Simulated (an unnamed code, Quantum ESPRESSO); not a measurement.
**ScB2 (P6/mmm): faulty phonon inputs**

Wanted: the program's answer to mistakes in the inputs for ScB2 (P6/mmm).

Method: DFT LDA, scalar-relativistic, plane waves, GBRV ultrasoft pseudopotentials, in Quantum ESPRESSO 7.5.

### 1. The starting structure

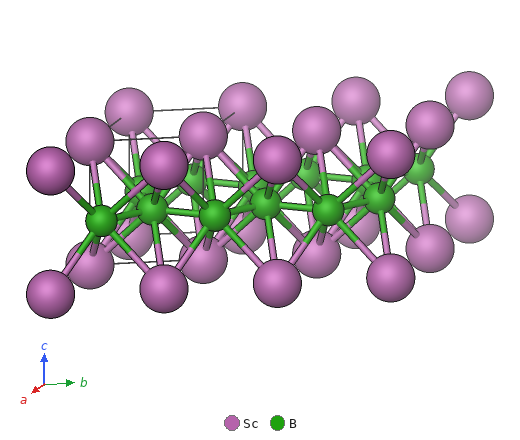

Start, viewed slightly off an axis; scandium purple, boron green. 2×3×1 cells are drawn. Some periodic images of atoms are drawn too.

### 2. Ground state

The response is built on this ground state, so it is converged far tighter than an energy would need. Occupations are smeared.

scf.in

```
&CONTROL
  calculation = 'scf'
  prefix      = 'x'
  outdir      = './tmp'
  pseudo_dir  = './pseudo'
  tprnfor     = .true.
  tstress     = .true.
/
&SYSTEM
  ibrav       = 0
  nat         = 3
  ntyp        = 2
  ecutwfc     = 40.0
  ecutrho     = 240.0
  occupations = 'smearing'
  smearing    = 'mv'
  degauss     = 0.02
/
&ELECTRONS
  conv_thr         = 1.0d-12
  mixing_beta      = 0.7
  electron_maxstep = 100
/
ATOMIC_SPECIES
 Sc     44.9559  Sc.upf
 B      10.8100  B.upf
CELL_PARAMETERS angstrom
     3.102626354    0.000000000    0.000000000
    -1.551313177    2.686953241    0.000000000
     0.000000000    0.000000000    3.454016503
ATOMIC_POSITIONS crystal
 Sc     0.000000000   0.000000000   0.000000000
 B      0.333333333   0.666666667   0.500000000
 B      0.666666667   0.333333333   0.500000000
K_POINTS automatic
 12 12 10 0 0 0
```

Launch:

```sh
$ OMP_NUM_THREADS=1 mpirun -n 4 pw.x -nk 4 -in scf.in > scf.out
```

Output:

```text
[banners, grids, parts of the stress and lines that vanish by symmetry left out]
Program PWSCF v.7.5
     Message from routine setup:
     using ibrav=0 with symmetry is DISCOURAGED, use correct ibrav instead
[...]
kinetic-energy cutoff     =      40.0000  Ry
     charge density cutoff     =     240.0000  Ry
     scf convergence threshold =      1.0E-12
[...]
Exchange-correlation=  SLA  PZ   NOGX NOGC
                           (   1   1   0   0   0   0   0)
[...]
24 Sym. Ops., with inversion, found
[...]
number of k points=   114  Marzari-Vanderbilt smearing, width (Ry)=  0.0200
[...]
End of self-consistent calculation
[...]
the Fermi energy is    12.3819 ev
!    total energy              =    -107.27695335 Ry
[...]
convergence has been achieved in  13 iterations
[...]
atom    1 type  1   force =     0.00000000    0.00000000    0.00000000
     atom    2 type  2   force =    -0.00000000    0.00000000   -0.00000000
     atom    3 type  2   force =     0.00000000    0.00000000    0.00000000
     Total force =     0.000000     Total SCF correction =     0.000000
[...]
total   stress  (Ry/bohr**3)                   (kbar)     P=       -0.53
[...]
XML data file, charge density, pseudopotentials, collected wavefunctions

   JOB DONE.
```

The job ended after 12 s (4 MPI ranks of Arm Neoverse N1, shared host; 48 s of CPU time).

This step gave:

- volume per atom: 9.598 Å³
- pressure: -0.053 GPa

The cell stands at -0.053 GPa, close enough for phonons.

### 3. Linear response at Γ

At q = 0 one unit cell holds all displacements; symmetry groups them into irreducible representations that are solved one by one. With smeared occupations no response to a homogeneous field can be asked.

ph.in

```
phonons
&INPUTPH
  prefix       = 'x'
  outdir       = './tmp'
  fildyn       = 'g.dyn'
  tr2_ph       = 1.0d-18
  alpha_mix(1) = 0.4
  nmix_ph      = 8
/
0.000000000000 0.000000000000 0.000000000000
```

Launch:

```sh
$ OMP_NUM_THREADS=1 mpirun -n 4 ph.x -nk 4 -in ph.in > ph.out
```

Output:

```text
[banners, grids, parts of the stress and lines that vanish by symmetry left out]
[banner, memory and clock lines left out]
Program PHONON v.7.5

     ./tmp/x.save/

     IMPORTANT: XC functional enforced from input :
     Exchange-correlation= PZ
                           (   1   1   0   0   0   0   0)
     Any further DFT definition will be discarded
     Please, verify this is what you really want

     G-vector sticks info

     Check: negative core charge=   -0.000003
     Reading collected, re-writing distributed wavefunctions in ./tmp/

     Number and degeneracy of irreps per q-point
       N         xq(1)         xq(2)         xq(3)   N irreps
       1   0.000000000   0.000000000   0.000000000       6
        1   2   1   1   2   2

     Calculation of q =    0.0000000   0.0000000   0.0000000

     phonons

     bravais-lattice index     =            0
     lattice parameter (alat)  =       5.8631  a.u.
     unit-cell volume          =     194.3169 (a.u.)^3
     number of atoms/cell      =            3
     number of atomic types    =            2
     kinetic-energy cut-off    =      40.0000  Ry
     charge density cut-off    =     240.0000  Ry
     convergence threshold     =      1.0E-18
     beta                      =       0.4000
     number of iterations used =            8
     Exchange-correlation= PZ
                           (   1   1   0   0   0   0   0)

     celldm(1)=    5.86311  celldm(2)=    0.00000  celldm(3)=    0.00000
     celldm(4)=    0.00000  celldm(5)=    0.00000  celldm(6)=    0.00000

     crystal axes: (cart. coord. in units of alat)
               a(1) = (  1.0000  0.0000  0.0000 )
               a(2) = ( -0.5000  0.8660  0.0000 )
               a(3) = (  0.0000  0.0000  1.1133 )

     reciprocal axes: (cart. coord. in units 2 pi/alat)
               b(1) = (  1.0000  0.5774 -0.0000 )
               b(2) = (  0.0000  1.1547  0.0000 )
               b(3) = (  0.0000 -0.0000  0.8983 )

     Atoms inside the unit cell:

     Cartesian axes

     site n.  atom      mass           positions (alat units)
        1  Sc     44.9559   tau(    1) = (    0.00000    0.00000    0.00000  )
        2  B      10.8100   tau(    2) = (   -0.00000    0.57735    0.55663  )
        3  B      10.8100   tau(    3) = (    0.50000    0.28868    0.55663  )

     Computing dynamical matrix for
                    q = (   0.0000000   0.0000000   0.0000000 )

     25 Sym.Ops. (with q -> -q+G )

     G cutoff =  208.9817  (  12231 G-vectors)     FFT grid: ( 30, 30, 36)
     G cutoff =  139.3211  (   6633 G-vectors)  smooth grid: ( 24, 24, 27)

     number of k points=   114  Marzari-Vanderbilt smearing, width (Ry)=  0.0200

     PseudoPot. # 1 for Sc read from file:
     ./pseudo/Sc.upf
     Pseudo is Ultrasoft + core correction, Zval = 11.0
     Using radial grid of  849 points,  6 beta functions with:
                l(1) =   0
                l(2) =   0
                l(3) =   1
                l(4) =   1
                l(5) =   2
                l(6) =   2
     Q(r) pseudized with  6 coefficients,  rinner =    1.200   1.200   1.200
                                                       1.200   1.200

     PseudoPot. # 2 for B  read from file:
     ./pseudo/B.upf
     Pseudo is Ultrasoft + core correction, Zval =  3.0
     Using radial grid of  781 points,  4 beta functions with:
                l(1) =   0
                l(2) =   0
                l(3) =   1
                l(4) =   1
     Q(r) pseudized with  8 coefficients,  rinner =    1.100   1.100   1.100

     Mode symmetry, D_6h(6/mmm) point group:

     Atomic displacements:
     There are    6 irreducible representations

     Representation     1      1 modes -  To be done

     Representation     2      2 modes -  To be done

     Representation     3      1 modes -  To be done

     Representation     4      1 modes -  To be done

     Representation     5      2 modes -  To be done

     Representation     6      2 modes -  To be done

     Alpha used in Ewald sum =   2.4000

     Representation #   1 mode #   1

     Self-consistent Calculation
      iter #   1   av.it.:   4.1
      thresh= 1.000E-02 alpha_mix =  0.400 |ddv_scf|^2 =  1.092E-07
      iter #   2   av.it.:   9.0
      thresh= 3.305E-05 alpha_mix =  0.400 |ddv_scf|^2 =  3.371E-08
      iter #   3   av.it.:   9.2
      thresh= 1.836E-05 alpha_mix =  0.400 |ddv_scf|^2 =  7.021E-10
      iter #   4   av.it.:   9.0
      thresh= 2.650E-06 alpha_mix =  0.400 |ddv_scf|^2 =  2.037E-13
      iter #   5   av.it.:   9.8
      thresh= 4.513E-08 alpha_mix =  0.400 |ddv_scf|^2 =  4.135E-14
      iter #   6   av.it.:   8.7
      thresh= 2.033E-08 alpha_mix =  0.400 |ddv_scf|^2 =  5.889E-18
      iter #   7   av.it.:   9.1
      thresh= 2.427E-10 alpha_mix =  0.400 |ddv_scf|^2 =  1.915E-18
      iter #   8   av.it.:   8.9
      thresh= 1.384E-10 alpha_mix =  0.400 |ddv_scf|^2 =  4.018E-22

     End of self-consistent calculation

     Convergence has been achieved

     Representation #   2 modes #   2   3

     Self-consistent Calculation
      iter #   1   av.it.:   4.9
      thresh= 1.000E-02 alpha_mix =  0.400 |ddv_scf|^2 =  2.485E-07
      iter #   2   av.it.:  10.2
      thresh= 4.985E-05 alpha_mix =  0.400 |ddv_scf|^2 =  3.705E-08
      iter #   3   av.it.:  10.5
      thresh= 1.925E-05 alpha_mix =  0.400 |ddv_scf|^2 =  8.800E-10
      iter #   4   av.it.:  10.4
      thresh= 2.966E-06 alpha_mix =  0.400 |ddv_scf|^2 =  1.126E-12
      iter #   5   av.it.:  11.0
      thresh= 1.061E-07 alpha_mix =  0.400 |ddv_scf|^2 =  1.993E-13
      iter #   6   av.it.:  11.4
      thresh= 4.464E-08 alpha_mix =  0.400 |ddv_scf|^2 =  2.065E-15
[...]
End of self-consistent calculation

     Convergence has been achieved

     Representation #   3 mode #   4

     Self-consistent Calculation
[...]
End of self-consistent calculation

     Convergence has been achieved

     Representation #   4 mode #   5

     Self-consistent Calculation
[...]
End of self-consistent calculation

     Convergence has been achieved

     Representation #   5 modes #   6   7

     Self-consistent Calculation
[...]
End of self-consistent calculation

     Convergence has been achieved

     Representation #   6 modes #   8   9

     Self-consistent Calculation
[...]
iter #   3   av.it.:  11.0
      thresh= 7.359E-05 alpha_mix =  0.400 |ddv_scf|^2 =  4.367E-09
      iter #   4   av.it.:  11.6
      thresh= 6.609E-06 alpha_mix =  0.400 |ddv_scf|^2 =  7.837E-12
      iter #   5   av.it.:  11.0
      thresh= 2.799E-07 alpha_mix =  0.400 |ddv_scf|^2 =  1.910E-12
      iter #   6   av.it.:  11.1
      thresh= 1.382E-07 alpha_mix =  0.400 |ddv_scf|^2 =  2.593E-14
      iter #   7   av.it.:  11.7
      thresh= 1.610E-08 alpha_mix =  0.400 |ddv_scf|^2 =  2.895E-17
      iter #   8   av.it.:  10.6
      thresh= 5.381E-10 alpha_mix =  0.400 |ddv_scf|^2 =  8.704E-18
      iter #   9   av.it.:  11.0
      thresh= 2.950E-10 alpha_mix =  0.400 |ddv_scf|^2 =  9.750E-21

     End of self-consistent calculation

     Convergence has been achieved

     Number of q in the star =    1
     List of q in the star:
          1   0.000000000   0.000000000   0.000000000

     Diagonalizing the dynamical matrix

     q = (    0.000000000   0.000000000   0.000000000 )

 **************************************************************************
     freq (    1) =      -0.240797 [THz] =      -8.032111 [cm-1]
     freq (    2) =      -0.240797 [THz] =      -8.032111 [cm-1]
     freq (    3) =      -0.230923 [THz] =      -7.702773 [cm-1]
     freq (    4) =      12.990357 [THz] =     433.311669 [cm-1]
     freq (    5) =      12.990357 [THz] =     433.311669 [cm-1]
     freq (    6) =      13.246937 [THz] =     441.870249 [cm-1]
     freq (    7) =      18.862097 [THz] =     629.171826 [cm-1]
     freq (    8) =      24.351281 [THz] =     812.271318 [cm-1]
     freq (    9) =      24.351281 [THz] =     812.271318 [cm-1]
 **************************************************************************

     Mode symmetry, D_6h(6/mmm) point group:

     freq (   1-   2) =         -8.0  [cm-1]   --> E_1u            I
     freq (   3-   3) =         -7.7  [cm-1]   --> A_2u            I
     freq (   4-   5) =        433.3  [cm-1]   --> E_1u            I
     freq (   6-   6) =        441.9  [cm-1]   --> A_2u            I
     freq (   7-   7) =        629.2  [cm-1]   --> B_1g
     freq (   8-   9) =        812.3  [cm-1]   --> E_2g            R
```

Wall time 2.7 min (4 MPI ranks).

This step gave:

| Property | Result |
| --- | --- |
| largest acoustic frequency at the zone centre before the sum rule | -8.03 cm⁻¹ |
| highest optical zone-centre mode (no LO-TO term) | 812.3 cm⁻¹ |
| lowest optical zone-centre mode | 433.3 cm⁻¹ |

The acoustic modes at Γ come out as far as 8.0 cm⁻¹ from zero, where they should vanish, a small numerical error.

### 4. Zone-centre response: no slash after the namelist

It starts from a fresh copy of the ground state of step 2.

ph.in

```
phonons
&INPUTPH
  prefix       = 'x'
  outdir       = './tmp'
  fildyn       = 'b.dyn'
  tr2_ph       = 1.0d-18
  alpha_mix(1) = 0.4
  nmix_ph      = 8

0.000000000000 0.000000000000 0.000000000000
```

Output:

```text
[banner, memory and clock lines left out]
Program PHONON v.7.5

 %%%%%%%%%%%%%%%%%%%%%%%%%%%%%%%%%%%%%%%%%%%%%%%%%%%%%%%%%%%%%%%%%%%%%%%%%%%%%%
     Error in routine  read_namelists (1):
      bad line in namelist &inputph: "0.000000000000 0.000000000000 0.000000000000" (error could be in the previous line)
 %%%%%%%%%%%%%%%%%%%%%%%%%%%%%%%%%%%%%%%%%%%%%%%%%%%%%%%%%%%%%%%%%%%%%%%%%%%%%%

     stopping ...
```

Run time: 0.53 s. Hardware: 4 MPI ranks.

The program refused the input: “Error in routine read_namelists (1): bad line in namelist &inputph: "0.000000000000 0.000000000000 0.000000000000" (error could be in the previous line)”.

The fault: no slash after the namelist.

A Fortran namelist ends with a slash.

### 5. Ground state: one k-point

Edit scf.in of step 2 so:

```diff
@@ -19,5 +19,5 @@
 &ELECTRONS
-  conv_thr         = 1.0d-12
+  conv_thr         = 1.0d-10
   mixing_beta      = 0.7
-  electron_maxstep = 100
+  electron_maxstep = 60
 /
@@ -35,2 +35,2 @@
 K_POINTS automatic
- 12 12 10 0 0 0
+ 1 1 1 0 0 0
```

Launch:

```sh
$ OMP_NUM_THREADS=1 mpirun -n 4 pw.x -nk 1 -in scf.in > scf.out
```

Output:

```text
[banners, grids, parts of the stress and lines that vanish by symmetry left out]
[banner, memory and clock lines left out]
Program PWSCF v.7.5

[...]
kinetic-energy cutoff     =      40.0000  Ry
     charge density cutoff     =     240.0000  Ry
     scf convergence threshold =      1.0E-10
[...]
Exchange-correlation=  SLA  PZ   NOGX NOGC
                           (   1   1   0   0   0   0   0)
[...]
24 Sym. Ops., with inversion, found
[...]
number of k points=     1  Marzari-Vanderbilt smearing, width (Ry)=  0.0200
[...]
End of self-consistent calculation
[...]
the Fermi energy is    12.3132 ev
!    total energy              =    -106.58785116 Ry
[...]
convergence has been achieved in  11 iterations
[...]
atom    1 type  1   force =     0.00000000   -0.00000000   -0.00000000
     atom    2 type  2   force =     0.00000000    0.00000000    0.00000000
     atom    3 type  2   force =     0.00000000   -0.00000000   -0.00000000
     Total force =     0.000000     Total SCF correction =     0.000000
[...]
total   stress  (Ry/bohr**3)                   (kbar)     P=      286.25
[...]
XML data file, charge density, pseudopotentials, collected wavefunctions
```

Wall time 1.4 s (4 MPI ranks).

The run ended normally, but on settings that are not sound.

The fault: one k-point; the pressure is 28.62 GPa against -0.053 GPa in the sound run.

One point can't stand for the zone of a small cell; the mesh has to be converged.

### 6. Zone-centre response: one k-point

The response is run on the faulty ground state of the step before.

It starts from a fresh copy of the ground state of step 5.

Edit ph.in of step 4 so:

```diff
@@ -8,3 +8,4 @@
   nmix_ph      = 8
-
+  niter_ph     = 50
+/
 0.000000000000 0.000000000000 0.000000000000
```

Launch:

```sh
$ OMP_NUM_THREADS=1 mpirun -n 4 ph.x -nk 1 -in ph.in > ph.out
```

Output:

```text
[banners, grids, parts of the stress and lines that vanish by symmetry left out]
[banner, memory and clock lines left out]
Program PHONON v.7.5

[...]
Exchange-correlation= PZ
                           (   1   1   0   0   0   0   0)
[...]
kinetic-energy cut-off    =      40.0000  Ry
     charge density cut-off    =     240.0000  Ry
     convergence threshold     =      1.0E-18
[...]
Exchange-correlation= PZ
                           (   1   1   0   0   0   0   0)
[...]
q = (   0.0000000   0.0000000   0.0000000 )
     25 Sym.Ops. (with q -> -q+G )
     G cutoff =  208.9817  (   3057 G-vectors)     FFT grid: ( 30, 30, 36)
     G cutoff =  139.3211  (   1659 G-vectors)  smooth grid: ( 24, 24, 27)
     number of k points=     1  Marzari-Vanderbilt smearing, width (Ry)=  0.0200
[...]
Mode symmetry, D_6h(6/mmm) point group:
[...]
Representation #   1 mode #   1
[...]
End of self-consistent calculation
[...]
Representation #   6 mode #   6
[...]
End of self-consistent calculation
     Convergence has been achieved
[...]
q = (    0.000000000   0.000000000   0.000000000 )
[...]
freq (    1) =     -21.111840 [THz] =    -704.215172 [cm-1]
     freq (    2) =      -0.284731 [THz] =      -9.497618 [cm-1]
     freq (    3) =      -0.215452 [THz] =      -7.186720 [cm-1]
     freq (    4) =      -0.214728 [THz] =      -7.162558 [cm-1]
     freq (    5) =      17.258902 [THz] =     575.695010 [cm-1]
     freq (    6) =      17.258925 [THz] =     575.695782 [cm-1]
     freq (    7) =      21.463976 [THz] =     715.961178 [cm-1]
     freq (    8) =      28.697284 [THz] =     957.238361 [cm-1]
     freq (    9) =      28.697303 [THz] =     957.239004 [cm-1]
[...]
Mode symmetry, D_6h(6/mmm) point group:
     freq (   1-   1) =       -704.2  [cm-1]   -->   ?
     freq (   2-   2) =         -9.5  [cm-1]   -->   ?
     freq (   3-   3) =         -7.2  [cm-1]   -->   ?
     freq (   4-   4) =         -7.2  [cm-1]   -->   ?
     freq (   5-   5) =        575.7  [cm-1]   -->   ?
     freq (   6-   6) =        575.7  [cm-1]   -->   ?
     freq (   7-   7) =        716.0  [cm-1]   --> B_1g
     freq (   8-   9) =        957.2  [cm-1]   --> E_2g            R
```

Elapsed: 5 s, on 4 MPI ranks; 20 s of CPU time.

The program raised no error, yet the settings are not those of a careful run.

The fault: one k-point; the modes run from -704 to 957 cm⁻¹, where the sound run has -8 to 812 cm⁻¹.

One point can't stand for the zone of a small cell; the mesh has to be converged.

### 7. Results

```
No slash after the namelist (ph.x) : refused: Error in routine read_namelists (1): bad line in namelist &inputph: "0.000000000000 0.000000000000 0.000000000000" (error could be in the previous line)
One k-point (pw.x)                 : ran to the end; the pressure is 28.62 GPa against -0.053 GPa in the sound run
One k-point (ph.x)                 : ran to the end; the modes run from -704 to 957 cm⁻¹, where the sound run has -8 to 812 cm⁻¹
```

What this shows: An error message ends the chain for no slash after the namelist. It runs on without an error for one k-point; there the results, not the exit status, have to be read.

[Host names and launcher messages were left out of these logs when they were recorded.]

[Logs are printed without paths, hosts, clocks, repeated set-up lines and the standing remarks that a program may print on its own settings, such as how far it seeks lower states.]

[Hosts, paths, dates, database ids (printed as entryN), source tags and the programs' standing remarks are cut or masked in the printed files.]
